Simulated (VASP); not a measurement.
# Zone-centre vibrations of Te

Te, trigonal, space group P3₁21 (No. 152), a = 4.276 Å and c = 5.934 Å. Zone-centre modes computed with LDA in VASP (8 × 8 × 6 k-points), at the computed lattice constants. Each line is drawn with a width of 4 cm⁻¹, chosen for the plot; the lines are those of transverse modes, and the longitudinal ones of polar modes lie higher.

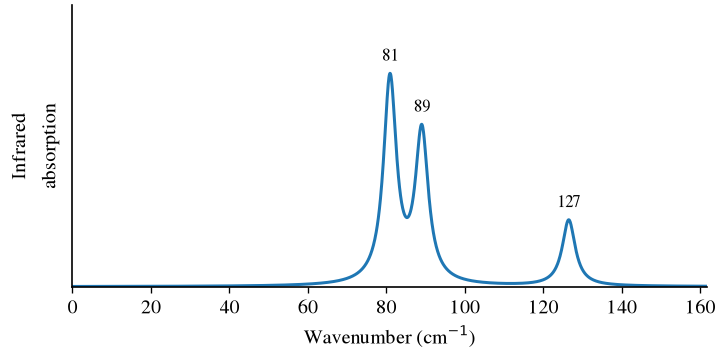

Of the 9 modes at the zone centre three are acoustic. The other 6 lie at four frequencies. In the infrared spectrum the mode at 81.0 cm⁻¹ is the strongest.

| frequency (cm⁻¹) | modes | infrared (strongest = 100) |
| --- | --- | --- |
| 81.0 | 2 | 100 |
| 89.1 | 1 | 74 |
| 96.4 | 1 | 0 |
| 126.6 | 2 | 32 |

Measured cost: 6.6 min on 4 MPI ranks of AMD EPYC 7R43 (Zen 3), shared host (VASP, DFPT phonons and dielectric response, LDA, Te, 3 atoms, k-mesh 8×8×6, cutoff 450 eV).
